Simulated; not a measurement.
# Formation energy of Mo_Si in Si₃N₄

Mo on a Si site (Mo_Si) in Si₃N₄ (P6₃/m), in a supercell of 126 atoms. The total energies were computed with PBEsol. Formation energies are given with chemical potentials of the pure elements. For Si that is the Si-rich limit. Other conditions shift all charge states alike, by an amount that depends on the compounds of Mo too. The solid line is the lowest formation energy, dotted lines continue each charge state, and the slope is the charge.

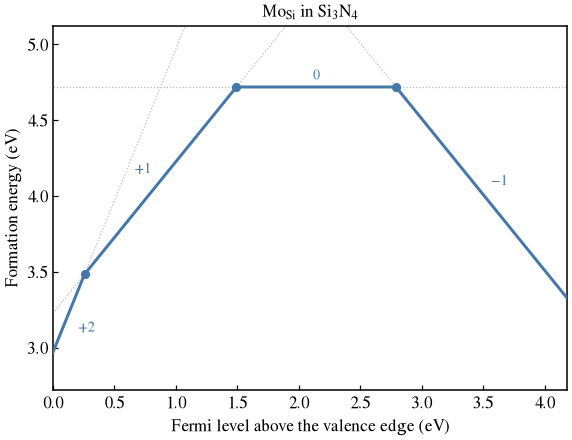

From the valence edge to the conduction edge the lowest charge state goes +2 → +1 → 0 → −1. The transition levels are ε(+2/+1) = 0.26 eV, ε(+1/0) = 1.49 eV and ε(0/−1) = 2.79 eV, counted from the valence edge.

| charge state | formation energy at the valence edge (eV) | at the conduction edge (eV) |
| --- | --- | --- |
| +2 | 2.97 | 11.34 |
| +1 | 3.23 | 7.41 |
| 0 | 4.72 | 4.72 |
| −1 | 7.51 | 3.32 |

Charge states from +2 to −1 were run. The corrections for finite cell size reach 1.10 eV. PBEsol gives a gap of 4.19 eV, probably less than the measured one, and it can misplace deep levels by an eV or more. The chemical potential of Mo is that of the pure element; where a compound with the host's elements holds it more firmly, the true limit is lower, which raises all these energies alike and leaves the levels alone.

Wall times in the study that this comes from, which may hold more runs than are used here, all on 4 threads of Intel Xeon Platinum 8259CL at 2.50GHz (Skylake/Cascade Lake), shared host:

| run | level | formula | atoms | charge | k-mesh | cutoff | runs | wall time |
| --- | --- | --- | --- | --- | --- | --- | --- | --- |
| relaxation of atoms | PBEsol, spin-polarised | Si53MoN72 | 126 | -1 to +2 | 1×1×1 | 420 eV | 5 | 8.6 to 12 min each |
| relaxation of atoms | PBEsol | Si53MoN72 | 126 | 0 to +2 | 1×1×1 | 420 eV | 2 | 5 to 7.4 min each |
| relaxation of atoms | PBEsol | Si3N4 | 42 | 0 | 1×1×3 | 420 eV | 1 | 19 s |
| SCF and bands | PBEsol | Si3N4 | 14 | 0 | 4×4×9 | 420 eV | 2 | 13 to 20 s each |
| SCF and fields at the nuclei, from a saved state | PBEsol, spin-polarised | Si53MoN72 | 126 | -1 to +2 | 2×2×2 | 420 eV | 5 | 5.4 to 8.7 min each |
| SCF, from a saved state | PBEsol | Si53MoN72 | 126 | 0 to +2 | 2×2×2 | 420 eV | 7 | 2.5 to 7.1 min each |
| SCF | PBEsol | Si3N4 | 42 | 0 | 2×2×6 | 420 eV | 1 | 16 s |
| place-levels (post-processing) | PBEsol | Si53MoN72 | 126 | 0 | – | – | 1 | 1.8 s |

Each time is that of one step. Some steps read the files of earlier runs, which need not all be listed here.
